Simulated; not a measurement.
## Run report: FeCl$_{2}$ (charge +1), single-point calculation

- system: FeCl$_{2}$, charge +1, multiplicity 6
- method: UHF-CCSD(T), frozen core/def2-TZVPP

The geometry comes from this level: PBE-D4/def2-TZVP.

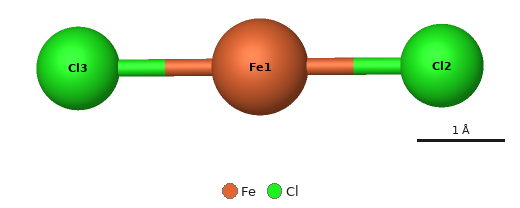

**Figure 1.** The input geometry (ball-and-stick view, seen on its broad side; atoms are numbered from 1 in the order of the input). Sticks mark near contacts. Bond lengths as drawn: Cl–Fe 2.12 Å.

## Input
```yaml
crystal:
  periodic: [false, false, false]
  atoms:
    - {symbol: Fe, position_ang: [0.001007, 0.000581, 0.000042]}
    - {symbol: Cl, position_ang: [-0.062362, -0.046683, 2.120155]}
    - {symbol: Cl, position_ang: [0.061355, 0.046102, -2.120197]}
basis:
  gaussian: {orbitals: def2-TZVPP, initial_orbitals: start.molden}
total_charge: 1
magnetization: {spin_polarized: true, initial_magnetization: 5}
correlation: {method: ccsd_t}
scf: {omitted_lower_state_checks: [starts, cluster_reference]}
output: {orbitals: {seedname: orbitals}}
```

Run on 4 threads of Arm Neoverse V2, 23 GiB of memory available, shared host.

Command:
```bash
dft run in.yaml --threads 4 --pin off --events-out ev --progress --plain --max-ram 3916MiB
```

## What the program printed
```
Functional definition: HF
  name "HF"
  cite "Fock, Z. Phys. 61, 126 (1930) doi:10.1007/BF01340294"
  parent pbe
  exchange = exact_x
  correlation = 0
these checks for a lower state are left out or cut short: starts, cluster_reference
957 factors; integrals over basis functions are off by at most 1.1e-3 eV
mean field evaluation 1: about -59352.3865 eV, gradient 2.8e1 eV
mean field evaluation 2: about -59354.7044 eV, gradient 3.2e0 eV
mean field evaluation 4: about -59354.9082 eV, gradient 8.2e-3 eV
mean field evaluation 8: about -59354.9333 eV, gradient 6.7e-7 eV
mean field -59354.93327908 eV, -2181.2535657873 hartree, gradient 2.0e-6 eV, S^2 8.778331; 0 other end points of the search recorded, 0 dependent functions left out
15 core orbitals not correlated: weight in the atoms' cores, before any rotation towards them, 1.000 or more for the frozen orbitals, at most 0.000 for the correlated occupied ones
reference -59354.93327908 eV, -2181.2535657873 hartree; 17, 12 occupied and 116, 121 virtual orbitals, 957 factors
second order -23.23005161 eV of doubles, -0.00000000 eV of singles
cycle   1  -23.30175852 eV  change   -7.2e-2 eV  update   1.9e-1
cycle   2  -23.99515261 eV  change   -6.9e-1 eV  update   8.0e-2
cycle   3  -24.31982123 eV  change   -3.2e-1 eV  update   8.4e-2
cycle   4  -24.48115534 eV  change   -1.6e-1 eV  update   5.5e-2
cycle   5  -24.51771380 eV  change   -3.7e-2 eV  update   2.5e-2
cycle   6  -24.54512739 eV  change   -2.7e-2 eV  update   7.6e-3
cycle   7  -24.55422212 eV  change   -9.1e-3 eV  update   4.2e-3
cycle   8  -24.55961587 eV  change   -5.4e-3 eV  update   2.9e-3
cycle   9  -24.55770185 eV  change    1.9e-3 eV  update   1.7e-3
cycle  10  -24.55685273 eV  change    8.5e-4 eV  update   9.9e-4
cycle  11  -24.55768320 eV  change   -8.3e-4 eV  update   3.2e-4
cycle  12  -24.55803247 eV  change   -3.5e-4 eV  update   1.2e-4
cycle  13  -24.55808277 eV  change   -5.0e-5 eV  update   5.3e-5
cycle  14  -24.55808385 eV  change   -1.1e-6 eV  update   2.3e-5
```

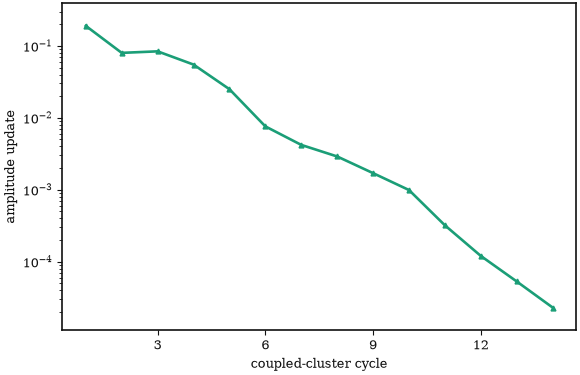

**Figure 2.** Convergence of the coupled-cluster equations: amplitude update against the coupled-cluster cycle. The residual falls almost steadily, with no more than small rises.

```
perturbative correction -1.15895391 eV, -0.0425907707 hartree
Total energy: -59380.65031684 eV, -2182.1986494934 hartree
Checks for a lower state left out: starts, cluster_reference
```

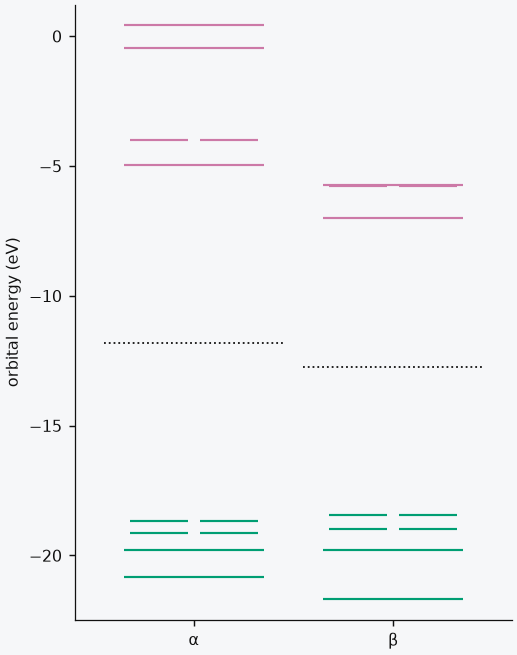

**Figure 3.** Orbital energies near the frontier for α and β spins; the dotted line parts filled from empty levels, and levels within 0.02 eV of each other stand side by side. α: highest filled −18.68 eV, lowest empty −4.95 eV, 13.73 eV apart; β: highest filled −18.45 eV, lowest empty −7.01 eV, 11.44 eV apart.

## Summary

```csv
quantity,value
outcome,converged
total energy,−59380.6503 eV
mean-field energy,−59354.9333 eV
CCSD correlation,−24.5581 eV
(T) correction,−1.1590 eV
T1 diagnostic,0.058
⟨S²⟩,8.778
SCF solution under orbital rotations,stable
HOMO (either spin),−18.45 eV
LUMO (either spin),−7.01 eV
wall time,15 s (CPU time 51 s)
peak memory,1.6 GiB
```
